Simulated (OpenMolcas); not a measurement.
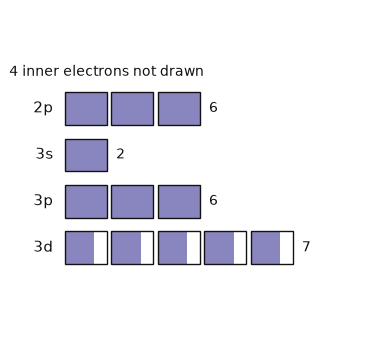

Figure 1. The outer shells of the leading configuration of the lowest level: a box for each of the 2l + 1 orbitals, shaded by the share of the shell that is filled, with the electron count at the right.

**Ni³⁺: multiconfigurational calculation (part 1 of 2)**

Ni³⁺, among 6 point charges of −2.2 e at 1.73 Å, trigonal prism (D3h), axial distortion 1.05, whose field is part of the energies. Computed at this level: state-averaged CASSCF, active space 7 electrons in the shell 3d, basis ANO-RCC-VDZP, DKH2 scalar Hamiltonian, spin-orbit coupling by RASSI with atomic mean-field integrals (OpenMolcas).

## Summary

- outcome: converged
- energy of the lowest spin-free term: −1529.09244 hartree
- energy of the lowest spin-orbit level: −1529.09645 hartree
- largest spread among components of a term: 0.0 cm⁻¹
- hardware: 1 thread of Intel Xeon (Emerald Rapids), 16 GiB of memory available, shared host
- wall time: 10 s

## Remarks

Without dynamic correlation the splittings between terms come out too large, often by 20 to 50 %. To bear in mind: point charges lack covalency, field too small at true ligand charges; small active space favours high spin, ground spin may be wrong.

## Input
```
&GATEWAY
Coord
1

Ni 0.0 0.0 0.0
Basis=ANO-RCC-VDZP
Group=NoSym
NoMove
AngMom=0.0 0.0 0.0
AMFI
XField
6 Angstrom 0
1.354945 0.000000 1.075650 -2.200000
-0.677473 1.173417 1.075650 -2.200000
-0.677473 -1.173417 1.075650 -2.200000
1.354945 0.000000 -1.075650 -2.200000
-0.677473 1.173417 -1.075650 -2.200000
-0.677473 -1.173417 -1.075650 -2.200000
&SEWARD
&RASSCF
FileOrb=start.orb
Symmetry=1
Spin=4
nActEl=7 0 0
Inactive=9
Ras2=5
CIRoot=10 10 1
SDav=10
CIMx=300
Iter=120 100
PrWF=0.3
OrbListing=Nothing
MaxOrb=0
SupSym
1
10 10 11 12 13 14 23 24 25 26 27
>>> COPY $Project.JobIph JOB001
&RASSCF
FileOrb=start.orb
Symmetry=1
Spin=2
nActEl=7 0 0
Inactive=9
Ras2=5
CIRoot=40 40 1
SDav=40
CIMx=300
Iter=120 100
PrWF=0.3
OrbListing=Nothing
MaxOrb=0
SupSym
1
10 10 11 12 13 14 23 24 25 26 27
>>> COPY $Project.JobIph JOB002
&RASSI
NrOfJobIphs=2 10 40
1 2 3 4 5 6 7 8 9 10
1 2 3 4 5 6 7 8 9 10 11 12 13 14 15 16 17 18 19 20 21 22 23 24 25 26 27
28 29 30 31 32 33 34 35 36 37 38 39 40
IphNames
JOB001
JOB002
EJob
SpinOrbit
DIPRint=1.0
SOCoupling=1000.0
Subsets=2
Property=9
'ANGMOM' 1 'ANGMOM' 2 'ANGMOM' 3 'MLTPL  1' 1 'MLTPL  1' 2 'MLTPL  1' 3
'AMFI' 1 'AMFI' 2 'AMFI' 3
SOProperty=3
'ANGMOM' 1 'ANGMOM' 2 'ANGMOM' 3
```

The file start.orb holds starting orbitals from an earlier step. A driver script formed the levels outside the program, from RASSI's spin-orbit matrix and the active-space energies, averaged over the components of each term or state.

Launched with:
```bash
OMP_NUM_THREADS=1 MOLCAS_MEM=1689 MOLCAS_PROJECT=a pymolcas a.inp > a.log  # once for each step of the input, in one work folder
```

## Output (extracts)
```
--- SEWARD ---
Basis set label: NI.ANO-RCC...5S4P2D1F.

      Electronic valence basis set:
      ------------------
      Associated Effective Charge  28.000000 au
      Associated Actual Charge     28.000000 au
      Nuclear Model: Point charge

      Shell  nPrim  nBasis  Cartesian Spherical Contaminant
         s      21       5        X
         p      15       4        X
         d      10       2                 X
         f       6       1                 X
                  Relativistic Douglas-Kroll-Hess integrals:
                    - DKH order of Hamiltonian: 2
                    - DKH order of Properties : 0
                  Atomic mean-field integrals
--- RASSCF ---
Wave function specifications:
      -----------------------------

      Number of closed shell electrons          18
      Number of electrons in active shells       7
      Max number of holes in RAS1 space          0
      Max nr of electrons in RAS3 space          0
      Number of inactive orbitals                9
      Number of active orbitals                  5
      Number of secondary orbitals              20
      Spin quantum number                      1.5
      State symmetry                             1
Orbital specifications:
      -----------------------

      Symmetry species                           1
                                                 a
      Frozen orbitals                            0
      Inactive orbitals                          9
      Active orbitals                            5
      RAS1 orbitals                              0
      RAS2 orbitals                              5
      RAS3 orbitals                              0
      Secondary orbitals                        20
      Deleted orbitals                           0
      Number of basis functions                 34
      Number of CSFs                            10
      Number of root(s) required                10
      Iter CI   SX   CI       RASSCF       Energy    max ROT     max BLB   max BLB  Level Ln srch  Step   QN
          iter iter root      energy       change     param      element    value   shift minimum  type update
 Nr of preliminary CI iterations:   1
      Total energies have been shifted. Add                -1000.00 au
        1   1    6    0  -528.67191147    0.00E+00  -1.65E-01*  13  26 1  6.45E-01*  0.00   0.00    SX    NO
        2   1    7    0  -528.96002021   -2.88E-01* -8.66E-02    8  21 1  4.29E-01*  0.00   0.00    SX    NO
        3   1    6    0  -528.99862343   -3.86E-02* -6.75E-02    9  22 1 -2.42E-01*  0.00   0.00    SX    NO
        4   1    6    0  -529.02114832   -2.25E-02* -5.20E-02    8  21 1  1.94E-01*  0.00   0.00    SX    NO
        5   1    6    0  -529.03013015   -8.98E-03* -2.10E-02    9  22 1 -1.50E-01*  0.00   0.55    LS   YES
        6   1    5    0  -529.04740215   -1.73E-02* -2.59E-03   13  26 1  1.23E-02*  0.00   1.10    QN   YES
        7   1    4    0  -529.04756534   -1.63E-04* -6.10E-05    8  21 1  1.03E-03*  0.00   0.97    QN   YES
        8   1    4    0  -529.04756568   -3.43E-07* -1.02E-05    8  21 1  1.03E-04*  0.00   1.09    QN   YES
        9   1    3    0  -529.04756568   -4.73E-09  -9.60E-07   13  26 1  3.42E-06   0.00   1.03    QN   YES
      Convergence after  9 iterations
       10   1    3    0  -529.04756568   -1.16E-11  -9.60E-07    9  22 1 -2.15E-07   0.00   1.03    QN   YES
      Natural orbitals and occupation numbers for root  1
      sym 1:   1.000000   2.000000   2.000000   1.000000   1.000000
      Natural orbitals and occupation numbers for root  2
      sym 1:   2.000000   1.000000   2.000000   1.000000   1.000000
      Natural orbitals and occupation numbers for root  3
      sym 1:   1.499995   1.500005   1.000000   1.499995   1.500005
::    RASSCF root number  1 Total energy:  -1529.09243551
::    RASSCF root number  2 Total energy:  -1529.09243550
::    RASSCF root number  3 Total energy:  -1529.07428014
::    RASSCF root number  4 Total energy:  -1529.07428014
::    RASSCF root number  5 Total energy:  -1529.07134520
::    RASSCF root number  6 Total energy:  -1529.07134519
::    RASSCF root number  7 Total energy:  -1529.06500073
::    RASSCF root number  8 Total energy:  -1528.98785425
::    RASSCF root number  9 Total energy:  -1528.97334012
::    RASSCF root number 10 Total energy:  -1528.97334006
--- RASSCF ---
Wave function specifications:
      -----------------------------

      Number of closed shell electrons          18
      Number of electrons in active shells       7
      Max number of holes in RAS1 space          0
      Max nr of electrons in RAS3 space          0
      Number of inactive orbitals                9
      Number of active orbitals                  5
      Number of secondary orbitals              20
      Spin quantum number                      0.5
      State symmetry                             1
Orbital specifications:
      -----------------------

      Symmetry species                           1
                                                 a
      Frozen orbitals                            0
      Inactive orbitals                          9
      Active orbitals                            5
      RAS1 orbitals                              0
      RAS2 orbitals                              5
      RAS3 orbitals                              0
      Secondary orbitals                        20
      Deleted orbitals                           0
      Number of basis functions                 34
      Number of CSFs                            40
      Number of root(s) required                40
      Iter CI   SX   CI       RASSCF       Energy    max ROT     max BLB   max BLB  Level Ln srch  Step   QN
          iter iter root      energy       change     param      element    value   shift minimum  type update
 Nr of preliminary CI iterations:   1
      Total energies have been shifted. Add                -1000.00 au
        1   1    4    0  -528.90863736    0.00E+00  -6.29E-03   12  25 1 -1.74E-02*  0.00   0.00    SX    NO
        2   1    5    0  -528.90886348   -2.26E-04* -3.93E-03    7  21 1 -1.71E-02*  0.00   0.00    SX    NO
        3   1    5    0  -528.90892019   -5.67E-05*  3.42E-03    9  22 1  1.17E-02*  0.00   0.00    SX    NO
        4   1    5    0  -528.90895569   -3.55E-05* -2.79E-03    7  21 1 -9.97E-03*  0.00   0.00    SX    NO
        5   1    5    0  -528.90898017   -2.45E-05*  1.25E-03    7  21 1  8.16E-03*  0.00   0.55    LS   YES
        6   1    4    0  -528.90903134   -5.12E-05*  8.89E-06   12  25 1 -4.10E-05   0.00   1.01    QN   YES
        7   1    3    0  -528.90903135   -1.97E-09   3.29E-07    7  21 1 -3.35E-06   0.00   1.02    QN   YES
      Convergence after  7 iterations
        8   1    3    0  -528.90903135   -1.00E-11   3.29E-07    8  20 1 -5.49E-07   0.00   1.02    QN   YES
      Natural orbitals and occupation numbers for root  1
      sym 1:   1.668581   0.677271   1.857901   1.161505   1.634742
      Natural orbitals and occupation numbers for root  2
      sym 1:   1.668580   1.161505   1.857901   0.677272   1.634742
      Natural orbitals and occupation numbers for root  3
      sym 1:   1.586791   1.104898   1.616617   1.104901   1.586792
::    RASSCF root number  1 Total energy:  -1528.99031792
::    RASSCF root number  2 Total energy:  -1528.99031790
::    RASSCF root number  3 Total energy:  -1528.98873846
::    RASSCF root number  4 Total energy:  -1528.98567853
::    RASSCF root number  5 Total energy:  -1528.98567853
::    RASSCF root number  6 Total energy:  -1528.98517823
::    RASSCF root number  7 Total energy:  -1528.98517822
::    RASSCF root number  8 Total energy:  -1528.97655729
::    RASSCF root number  9 Total energy:  -1528.97655729
::    RASSCF root number 10 Total energy:  -1528.96617961
::    RASSCF root number 11 Total energy:  -1528.96148213
::    RASSCF root number 12 Total energy:  -1528.96148213
::    RASSCF root number 13 Total energy:  -1528.95814660
::    RASSCF root number 14 Total energy:  -1528.95814659
::    RASSCF root number 15 Total energy:  -1528.94756034
::    RASSCF root number 16 Total energy:  -1528.94756034
::    RASSCF root number 17 Total energy:  -1528.94559577
::    RASSCF root number 18 Total energy:  -1528.94407488
::    RASSCF root number 19 Total energy:  -1528.94407488
::    RASSCF root number 20 Total energy:  -1528.93855685
::    RASSCF root number 21 Total energy:  -1528.93855685
::    RASSCF root number 22 Total energy:  -1528.93262611
::    RASSCF root number 23 Total energy:  -1528.93262610
::    RASSCF root number 24 Total energy:  -1528.93246227
::    RASSCF root number 25 Total energy:  -1528.93246227
::    RASSCF root number 26 Total energy:  -1528.92898186
::    RASSCF root number 27 Total energy:  -1528.92898186
::    RASSCF root number 28 Total energy:  -1528.92595814
::    RASSCF root number 29 Total energy:  -1528.85523293
::    RASSCF root number 30 Total energy:  -1528.85523293
```

(Continued in part 2.)
